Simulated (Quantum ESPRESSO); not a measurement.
# Phonon branches of NaF

Villiaumite (NaF), cubic, space group Fm3̄m (No. 225); a = 4.502 Å. The plot shows phonons computed with LDA in Quantum ESPRESSO by density-functional perturbation theory on 4 × 4 × 4 wavevectors (a plane-wave cutoff of 1197 eV and 8 × 8 × 8 k-points), at the computed lattice constants. The density of states beside it is slightly smoothed.

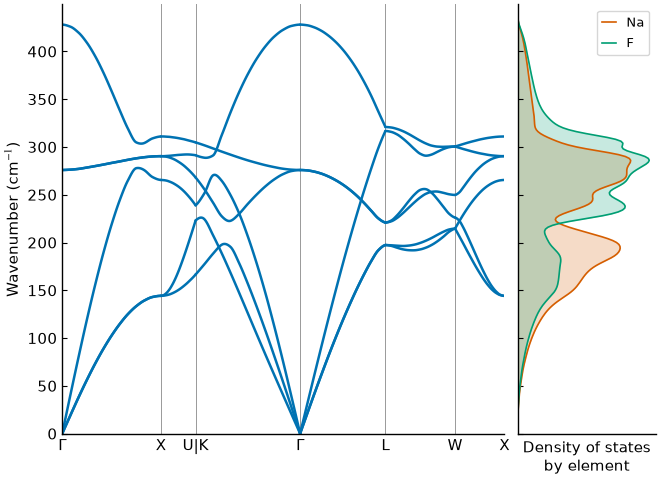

**Which of the acoustic branches coincide along a line from Γ?** Along Γ–X, for example, the two lowest branches coincide: they are the transverse acoustic pair, which reaches 144 cm⁻¹ at X.

**What do the slopes of the acoustic branches at Γ tell?** The slopes of the acoustic branches next to Γ give speeds of sound towards X of 3.1 km/s for the two transverse waves and 6.6 km/s for the longitudinal one.

**How many atoms does the primitive cell hold, judging by the number of branches?** Two: there are 6 branches, three for each atom.

**What is the highest frequency on the path, in cm⁻¹ and in THz?** 428 cm⁻¹, which is 12.83 THz.

Measured cost of this study's runs, whether or not they are used above (LDA, NaF, 2 atoms, k-mesh 8×8×8, cutoff 88 Ry), on shared hosts:

| program | run | q-mesh | hardware | wall time |
| --- | --- | --- | --- | --- |
| Quantum ESPRESSO's pw.x | SCF | – | 4 MPI ranks of Arm Neoverse V1 | 3.3 s |
| Quantum ESPRESSO's ph.x | phonons by linear response | 4×4×4 | 4 MPI ranks of Arm Neoverse V1 | 19 min |
| Quantum ESPRESSO's matdyn.x | phonon dispersion | 4×4×4 | 1 thread of Arm Neoverse V1 | 0.5 s |

Each time is that of one step. Some steps read the files of earlier runs, which need not all be listed here.

[This study's Quantum ESPRESSO runs used version 7.5.]
